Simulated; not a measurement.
# B2O3 (P3_121): band gap by G0W0 on LDA, part 2 of 2

Wanted: the gap of B2O3 (P3_121) with a many-body correction, and the time that it takes.

LDA, then G0W0 on it, plane waves, PAW. Known limits of the many-body steps: finite bands, screening cutoff and k mesh; no spin-orbit coupling in G0W0.

So far. Step 2 (The LDA band structure): Over mesh and path the gap is 6.322 eV, from k = (0.233, 0.233, 0.500) to k = (0.000, 0.000, 0.450). The least direct gap found is 6.554 eV, at k = (0.000, 0.000, 0.450). On the 6×6×4 mesh alone the same run gives 6.330 eV, so that mesh misses an edge of LDA: 6.330 − 6.322 = +0.008 eV.

In doubt: masses and optical values from hybrid runs of this build are listed as unsure (in some of the runs), which bears on the screening that GW takes from such a start.

## 3. One-shot GW

G0W0 replaces the xc potential by a self-energy built once from the orbitals of the start. Levels are corrected in the window of bands that the input names, at points of the mesh.

This step: G0W0 on LDA, plane waves, PAW; PAW set soft_1.

The input, input.yaml:

```yaml
crystal:
  lattice:
    - [4.3358, 0.0, 0.0]
    - [-2.1679, 3.7549129457, 0.0]
    - [0.0, 0.0, 8.3397]
  atoms:
    - { symbol: B, position: [0.3954, 0.2299, 0.2244] }
    - { symbol: B, position: [0.7701, 0.1655, 0.5577333333] }
    - { symbol: B, position: [0.8345, 0.6046, 0.8910666667] }
    - { symbol: B, position: [0.2299, 0.3954, 0.7756] }
    - { symbol: B, position: [0.1655, 0.7701, 0.4422666667] }
    - { symbol: B, position: [0.6046, 0.8345, 0.1089333333] }
    - { symbol: O, position: [0.6009, 0.1477, 0.1282] }
    - { symbol: O, position: [0.8523, 0.4532, 0.4615333333] }
    - { symbol: O, position: [0.5468, 0.3991, 0.7948666667] }
    - { symbol: O, position: [0.1477, 0.6009, 0.8718] }
    - { symbol: O, position: [0.4532, 0.8523, 0.5384666667] }
    - { symbol: O, position: [0.3991, 0.5468, 0.2051333333] }
    - { symbol: O, position: [0.1607, 0.0, 0.3333333333] }
    - { symbol: O, position: [0.0, 0.1607, 0.6666666667] }
    - { symbol: O, position: [0.8393, 0.8393, 0.0] }
kpoints:
  mp_grid: { grid: [6, 6, 2] }
hamiltonian:
  xc: lda
  pseudopotentials: { kind: paw, paw: { folder: soft_1 }, xc_functional: pbe }
scf:
  occupations: { method: fixed }
gw:
  n_empty_bands: 744
  ecut_chi: 180.0
  qp_bands: [v4, c4]
  qp_kpoints: band_edges
  screening: { model: contour_deformation }
```

Started as:

```bash
dft run input.yaml --threads 3 --pin off --max-ram 92160MiB --backend cuda --events-out ev --progress --plain --runs-dir out --devices 1 --max-vram 13GiB
```

Numbers of over 12 decimals in the logs are rounded to 6 here.

The program printed:

```text
GPUs: using 1 of 1 available (devices: 1).
[...]
GPU FFT provider: cuFFT
GPU libraries: cuBLAS 13.8.2, cuFFT 12.4.0, cuSOLVER 12.3.4
Crystal: 15 atoms, lattice volume = 135.775 Å³
Basis set: ecut = 420 eV, 2685 PW (Γ)
Bands: 51, of which v1, the nominal top of the filled ones, is band 36 counted from 1 (35 counted from 0)
Symmetry: 6 space group operations
[...]
k-points: 14 of 72 (time reversal used)
[...]
GPU buffer pool allocated for 54000 grid points (all kernels)
[...]
SCF iter   1: F=—  HF=-5915.665306 eV  |F-HF|=—  |Δ(HF+E_count)|=         —  Δρ=1.29e-1  dr2=1.81e1  ethr=3.10e-3  ⟨swp⟩=4.9  Hψ=2492  notcnv=0  defer=177
[...]
SCF iter   9: F=-5909.901060 eV  HF=-5909.901060 eV  |F-HF|=1.95e-10  |Δ(HF+E_count)|=   4.06e-8  Δρ=1.14e-6  dr2=1.51e-9  ethr=1.39e-10  ⟨swp⟩=14.6  Hψ=3551  notcnv=0
SCF 1 converged in 9 iterations: F = -5909.901060 eV  dr2 = 1.51e-9
[...]
NSCF: frozen V_eff on 14 k-points
the band table was solved once the SCF had ended and its energy, with any forces and stress, was formed, with the checks that follow a solve (3005 applications of the Hamiltonian). They found nothing against the state; the energy, forces and stress were not computed again (output.eigenvalues in the input reference)
[...]
G₀W₀ screening: q 1/14
[... further progress lines ...]
SCF converged after 9 iterations
Free energy (F): -5909.901060 eV
[...]
Internal energy: -5909.901060 eV  (E = F + TS)
E sigma→0 (E₀):  -5909.901060 eV
Fermi energy:    2.345244 eV
[...]
--- Band table (eV; the first three rows and the last of 14) ---
  k-point 0: bands = [... 32 lower, 1.9017, 1.9017, 1.9920, 2.0630, 8.7965, 9.0088, 9.0088, 9.6839, ... 11 higher]
  k-point 1: bands = [... 32 lower, 1.8039, 1.8039, 2.1178, 2.1178, 8.6749, 8.6749, 9.4694, 10.6361, ... 11 higher]
  k-point 2: bands = [... 32 lower, 1.7817, 1.8724, 2.0739, 2.1600, 8.8696, 9.2018, 9.3463, 10.1598, ... 11 higher]
  k-point 13: bands = [... 32 lower, 1.9578, 1.9870, 2.2742, 2.2742, 9.3718, 10.3267, 10.3267, 11.4324, ... 11 higher]
--- G₀W₀: contour deformation, 6 samples at zero and on the imaginary axis and 2 off it, 72 q-points, 744 empty bands' worth ---
  eigenvalues of the whole cell's RPA ε∞ on this k-mesh (on a slab, of 1 + 4πα/V) = 2.7595, 2.8197, 2.8197; static W/v taken at q = 0 is 0.358232
  bands read: the sum over 780 bands ends inside a degenerate multiplet in 1 slot, whose members it reads at an even weight; the widest, k=0: bands 780 to 781 (counted from 1) at 1/2 each
  gw.qp_kpoints: band_edges: 14 of 14 stored k-points solved, in 1 pass; an edge of the gap read off the rows below is read off those points alone
    ik  band        ε_KS         Σx   Σc(E_QP)       V_xc       Z   E_QP_lin       E_QP  E_QP is
     0    33      1.9017   -26.8233     4.4003   -20.8595  0.7892     0.3125     0.3384  root
     0    34      1.9017   -26.8233     4.4003   -20.8595  0.7892     0.3125     0.3384  root
     0    35      1.9920   -26.4450     4.2451   -20.7359  0.7875     0.5047     0.5281  root
     0    36      2.0630   -25.8850     4.0066   -20.4699  0.7882     0.6341     0.6545  root
     0    37      8.7965    -8.7632    -4.2793   -14.6938  0.8288    10.4679    10.4478  root
     0    38      9.0088    -7.6068    -4.5002   -13.7686  0.8322    10.6914    10.6704  root
     0    39      9.0088    -7.6068    -4.5002   -13.7686  0.8322    10.6914    10.6704  root
     0    40      9.6839    -7.6514    -4.0113   -12.9217  0.8517    10.9529    10.9429  root
     1    33      1.8039   -25.7875     4.1130   -20.2223  0.7865     0.3287     0.3517  root
     1    34      1.8039   -25.7875     4.1130   -20.2223  0.7865     0.3287     0.3517  root
     1    35      2.1178   -26.5497     4.3018   -20.7388  0.7888     0.5847     0.6087  root
     1    36      2.1178   -26.5497     4.3018   -20.7388  0.7888     0.5847     0.6087  root
     1    37      8.6749    -7.8606    -4.3896   -13.8852  0.8329    10.3294    10.3098  root
     1    38      8.6749    -7.8606    -4.3896   -13.8852  0.8329    10.3294    10.3098  root
     1    39      9.4694    -8.1108    -4.5565   -14.3825  0.8270    11.2086    11.1846  root
     1    40     10.6361    -8.3535    -4.0961   -13.8247  0.8440    12.0242    12.0111  root
     2    33      1.7817   -26.5509     4.4267   -20.5558  0.7877     0.1862     0.2134  root
     2    34      1.8724   -26.7630     4.4431   -20.7458  0.7883     0.2715     0.2984  root
     2    35      2.0739   -26.4301     4.2135   -20.7635  0.7877     0.5983     0.6209  root
     2    36      2.1600   -26.1361     4.0782   -20.6356  0.7883     0.7169     0.7377  root
     2    37      8.8696    -8.2676    -4.3885   -14.3159  0.8297    10.5503    10.5295  root
     2    38      9.2018    -7.8333    -4.5279   -14.0481  0.8299    10.9111    10.8887  root
     2    39      9.3463    -8.0558    -4.5201   -14.2739  0.8285    11.0674    11.0443  root
     2    40     10.1598    -7.8634    -4.0390   -13.2116  0.8489    11.4803    11.4691  root
     3    33      1.9463   -26.2350     4.1887   -20.5757  0.7879     0.4527     0.4758  root
     3    34      1.9609   -26.3039     4.2010   -20.6337  0.7878     0.4688     0.4918  root
     3    35      2.1381   -26.6020     4.3040   -20.7951  0.7886     0.6115     0.6353  root
     3    36      2.2048   -26.6806     4.2962   -20.8960  0.7884     0.6933     0.7165  root
     3    37      8.7637    -7.6791    -4.4531   -13.7796  0.8327    10.4312    10.4109  root
     3    38      8.9223    -7.9143    -4.4556   -14.0362  0.8310    10.6098    10.5886  root
     3    39      9.7378    -8.3583    -4.5863   -14.6850  0.8245    11.5039    11.4782  root
     3    40     10.9319    -8.0940    -4.1473   -13.6357  0.8441    12.3401    12.3263  root
     4    33      1.9906   -26.6923     4.3200   -20.8642  0.7893     0.4584     0.4826  root
     4    34      2.0454   -26.9284     4.3954   -20.9973  0.7893     0.4849     0.5098  root
     4    35      2.2083   -26.6016     4.2156   -20.9355  0.7881     0.7359     0.7579  root
     4    36      2.2831   -26.4963     4.1459   -20.9223  0.7884     0.8342     0.8551  root
     4    37      9.0101    -7.3719    -4.6036   -13.6499  0.8310    10.7065    10.6845  root
     4    38      9.7422    -8.3028    -4.5879   -14.6329  0.8246    11.5103    11.4845  root
     4    39     10.0682    -8.3979    -4.6636   -14.8317  0.8223    11.8661    11.8383  root
     4    40     11.2289    -8.6199    -4.2901   -14.4373  0.8348    12.7747    12.7561  root
[...]
12    37      9.6716    -7.7483    -4.6734   -14.1528  0.8261    11.4283    11.4027  root
    12    38      9.6716    -7.7483    -4.6734   -14.1528  0.8261    11.4283    11.4027  root
    12    39     10.8780    -8.4758    -4.9786   -15.3055  0.8133    12.7644    12.7291  root
    12    40     10.9534    -8.6981    -4.7469   -15.2497  0.8170    12.7902    12.7580  root
    13    33      1.9578   -26.4969     4.3497   -20.6279  0.7885     0.4137     0.4386  root
    13    34      1.9870   -26.4170     4.2708   -20.6504  0.7886     0.4672     0.4914  root
    13    35      2.2742   -26.9826     4.3269   -21.1689  0.7892     0.7645     0.7875  root
    13    36      2.2742   -26.9826     4.3269   -21.1689  0.7892     0.7645     0.7875  root
    13    37      9.3718    -7.7294    -4.5472   -13.9666  0.8290    11.0848    11.0618  root
    13    38     10.3267    -8.0874    -4.8584   -14.7499  0.8193    12.1615    12.1308  root
    13    39     10.3267    -8.0874    -4.8584   -14.7499  0.8193    12.1615    12.1308  root
    13    40     11.4324    -9.0196    -4.8798   -15.7545  0.8113    13.3245    13.2875  root
```

Elapsed: 87 s, on 1 × NVIDIA H100 80GB HBM3 (shared by 6 runs) with 3 threads of AMD EPYC 7R13 (Zen 3), shared host; peak memory 3 GiB.

Numbers from this step:

```
bands summed                                    : 780
RPA ε∞ on this mesh (eigenvalues)               : 2.760, 2.820, 2.820
plane waves in the screening matrix             : 739
q-points in the mesh                            : 72
G0W0 gap over the corrected points              : 9.432 eV
k of the valence top                            : 0.1667, 0.3333, -0.5
k of the conduction bottom                      : 0, 0, -0.5
starting gap on the mesh                        : 6.330 eV
Z at the valence top                            : 0.7892
Z at the conduction bottom                      : 0.8329
least direct G0W0 gap over the corrected points : 9.694 eV
```

Over all 14 irreducible mesh points the G0W0 gap is 9.432 eV, from k = (0.167, 0.333, -0.500) to k = (0.000, 0.000, -0.500). The LDA gap of this run on the mesh is 6.330 eV. The two states that bound the G0W0 gap lie that far apart at the start, so the correction of the gap is 9.432 − 6.330 = +3.102 eV. The start of this run differs from the step before in mesh (6×6×4 and 6×6×2).

Labels follow the order of the start: v1 is the top filled band, c1 the lowest empty one; levels that stay degenerate share a row, the window can cut a multiplet, doubted levels are not marked in this list, bands outside the window were not corrected, and the list may be a part of the corrected levels. The levels before and after the correction (eV, zero at the valence-band top of each column):

```csv
,conduction bottom,valence top
Kohn-Sham,6.33,0.00
G0W0,9.43,0.00
```

```csv
,level,occupation,energy (eV)
Kohn-Sham,(0 0 -0.5) v3,2,-0.541
Kohn-Sham,(0 0 -0.5) v2-v1,2,-0.227
Kohn-Sham,(0 0 -0.5) c1-c2,0,6.330
Kohn-Sham,(0 0 -0.5) c3,0,7.124
Kohn-Sham,(0.167 0.333 -0.5) v3,2,-0.232
Kohn-Sham,(0.167 0.333 -0.5) v2,2,-0.093
Kohn-Sham,(0.167 0.333 -0.5) v1,2,0.000
Kohn-Sham,(0.167 0.333 -0.5) c1,0,6.822
Kohn-Sham,(0.167 0.333 -0.5) c2,0,7.584
Kohn-Sham,(0.167 0.333 -0.5) c3,0,8.524
G0W0,(0 0 -0.5) v3,2,-0.526
G0W0,(0 0 -0.5) v2-v1,2,-0.269
G0W0,(0 0 -0.5) c1-c2,0,9.432
G0W0,(0 0 -0.5) c3,0,10.306
G0W0,(0.167 0.333 -0.5) v3,2,-0.241
G0W0,(0.167 0.333 -0.5) v2,2,-0.095
G0W0,(0.167 0.333 -0.5) v1,2,0.000
G0W0,(0.167 0.333 -0.5) c1,0,9.973
G0W0,(0.167 0.333 -0.5) c2,0,10.811
G0W0,(0.167 0.333 -0.5) c3,0,11.836
```

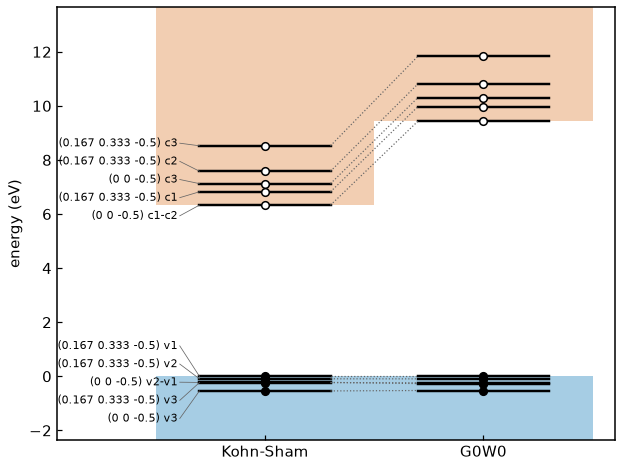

Levels before and after the correction. Shaded: valence and conduction bands. Filled marks are occupied levels, open marks empty ones.

The parts of the quasiparticle energy for the two states that bound the G0W0 gap, in eV on the run's own scale (QP = start + Σx + Σc − Vxc, with Σc at the quasiparticle energy):

```csv
edge,k,band,start,Σx,Σc,Vxc,Z,QP
valence top,"(0.167, 0.333, -0.500)",36,2.345,−27.010,4.295,−21.247,0.789,0.878
conduction bottom,"(0.000, 0.000, -0.500)",37,8.675,−7.861,−4.390,−13.885,0.833,10.310
```

## 4. The runs together

Each gap is the least one over the points named; times are wall times on shared hosts, not benchmarks. A G0W0 time includes the run's own self-consistent start. Rows marked * are further runs, not shown as steps, whose inputs differ from the G0W0 step on the same start in the columns given; solver thresholds can differ too.

```csv
level,mesh,"files, cutoff","bands summed, screening",points,gap (eV),valence top,conduction bottom,least direct gap (eV),time
LDA,6×6×4,"soft_1 PAW, 420 eV",-,mesh and path,6.322,"(0.233, 0.233, 0.500)","(0.000, 0.000, 0.450)",6.554,12 s
G0W0@LDA*,6×6×2,"soft_1 PAW, 420 eV","158, 54 eV",all 14 irreducible mesh points,9.518,"(0.167, 0.333, -0.500)","(0.000, 0.000, -0.500)",9.802,13 s
G0W0@LDA*,6×6×2,"soft_1 PAW, 420 eV","382, 108 eV",all 14 irreducible mesh points,9.328,"(0.167, 0.333, -0.500)","(0.000, 0.000, -0.500)",9.599,25 s
G0W0@LDA,6×6×2,"soft_1 PAW, 420 eV","780, 180 eV",all 14 irreducible mesh points,9.432,"(0.167, 0.333, -0.500)","(0.000, 0.000, -0.500)",9.694,87 s
G0W0@LDA*,6×6×2,"soft_1 PAW, 420 eV","382, 108 eV, plasmon pole",all 14 irreducible mesh points,9.357,"(0.167, 0.333, -0.500)","(0.000, 0.000, -0.500)",9.636,57 s
```

## 5. Outcome

```json
{"LDA gap over mesh and path": "6.322 eV, from k = (0.233, 0.233, 0.500) to k = (0.000, 0.000, 0.450)", "G0W0@LDA gap over all 14 irreducible mesh points": "9.432 eV, from k = (0.167, 0.333, -0.500) to k = (0.000, 0.000, -0.500)", "GW settings": "6×6×2 mesh, 744 empty bands, screening to 180 eV, PAW set soft_1 files", "known limits": "finite bands, screening cutoff and k mesh; no spin-orbit coupling in G0W0"}
```

In words: Over all 14 irreducible mesh points the G0W0 gap is 9.432 eV, from k = (0.167, 0.333, -0.500) to k = (0.000, 0.000, -0.500). The LDA gap of this run on the mesh is 6.330 eV. The two states that bound the G0W0 gap lie that far apart at the start, so the correction of the gap is 9.432 − 6.330 = +3.102 eV. The valence state moves by 0.878 − 2.345 = −1.467 eV and the conduction state by 10.310 − 8.675 = +1.635 eV, on the run's own scale; with 158 bands the edge states move by −1.003 and +2.185 eV, so the split between the edges depends on the bands and cutoff. Over mesh and path, LDA puts the valence top at k = (0.233, 0.233, 0.500) and conduction bottom at k = (0.000, 0.000, 0.450), where no G0W0 correction was computed. The G0W0 gap over the whole zone is therefore not known from this run; at its settings it can only be equal to or under the 9.432 eV found, and no correction is carried over from another point. For the start itself the gap is 6.322 eV over mesh and path and 6.330 eV on the mesh of the G0W0 run, in runs that differ in mesh (6×6×4 and 6×6×2). From 158 bands and 54 eV to 780 bands and 180 eV the gap moves by 9.432 − 9.518 = −0.086 eV (rung by rung 9.518, 9.328, 9.432 eV); bands and screening cutoff rise together, so their parts are not told apart. The gap turns back along the series (9.518, 9.328, 9.432 eV), so no line is drawn and the limit is not known. With the plasmon pole model in place of the contour deformation model and all else as in the G0W0@LDA row with 382 bands, the gap differs by 9.357 − 9.328 = +0.029 eV. G0W0 on other starts in this series, not shown as steps and not all at these settings: 10.251 eV on HSE06 (6×6×2, soft_1 PAW, 382 bands, 108 eV) and 10.477 eV on PBE0 (6×6×2, soft_1 PAW, 382 bands, 108 eV). The G0W0 runs are scalar-relativistic. No pair of G0W0 runs that differ in the mesh alone is shown (6×6×2 is a supercell whose nearest images lie 17 Å apart), so the error from the mesh is not known here. G0W0@LDA runs of this series with other atomic data on the same mesh, not shown as steps, give 9.324 eV (hard PAW, 930 eV, 382 bands, screening to 108 eV; the table's row with the same empty bands and screening cutoff has 9.328 eV); where bands and cutoffs differ too, the part of the files is not isolated.

[Paths, hosts, dates, memory and timing lines, banners, echoed tables and standing remarks are left out of the program output.]

[Logs are printed without paths, hosts, clocks, repeated set-up lines and the standing remarks that a program may print on its own settings, such as how far it seeks lower states.]

[Runs of the session that timed out or met a known fault of the program may be left out.]

[Cells called generated may have been cut or substituted from an entry of the Crystallography Open Database or the Materials Project.]

[Hosts, paths, dates, database ids (printed as entryN), source tags and the programs' standing remarks are cut or masked in the printed files.]

[Where an RPA ε∞ is given, it is that of the G0W0 mesh and is not shown converged in it. Names of k-points follow the symmetry that the program found, which can be lower than the space group named. Band edges on a path are those of the sampled points; other points can move an edge, and change direct to indirect where valleys lie close.]

[Hybrid gaps are those of their k-mesh and are not shown converged in it.]
